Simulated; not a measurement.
# Atoms in NaI

NaI (space group Fm3̄m, No. 225), with a = 6.528 Å. This is the relaxed structure, by PBE.

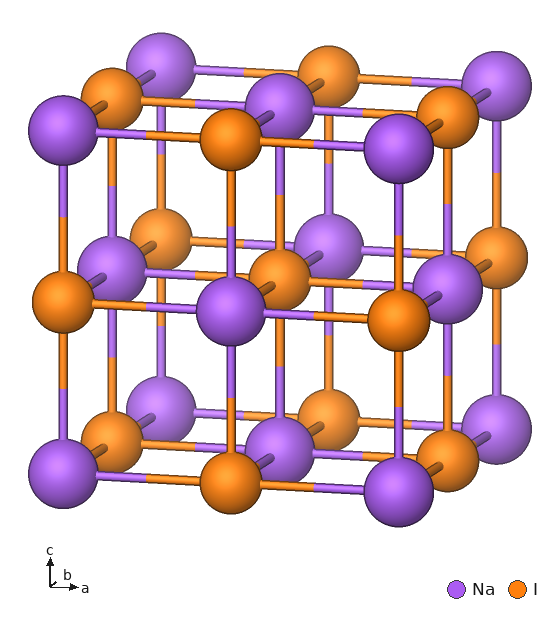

An atom on a face belongs half to this cell, one on an edge a quarter and one at a corner an eighth, since the neighbouring cells share it. That gives:

| element | place | drawn | share of each | atoms |
| --- | --- | --- | --- | --- |
| Na | at a corner | 8 | 1/8 | 1 |
| Na | on a face | 6 | 1/2 | 3 |
| I | on an edge | 12 | 1/4 | 3 |
| I | inside | 1 | 1 | 1 |

So the cell holds 4 Na and 4 I, which is four formula units of NaI.

Its volume is 278.19 Å³ and the atoms in it weigh 599.58 u, so the density is 599.58 × 1.6605 / 278.19 = 3.58 g/cm³.

Cost of the run (cell relaxation, PBE, NaI, 2 atoms, k-mesh 8×8×8, cutoff 420 eV): 6.3 s of wall time on 2 threads of Arm Neoverse N1, shared host.
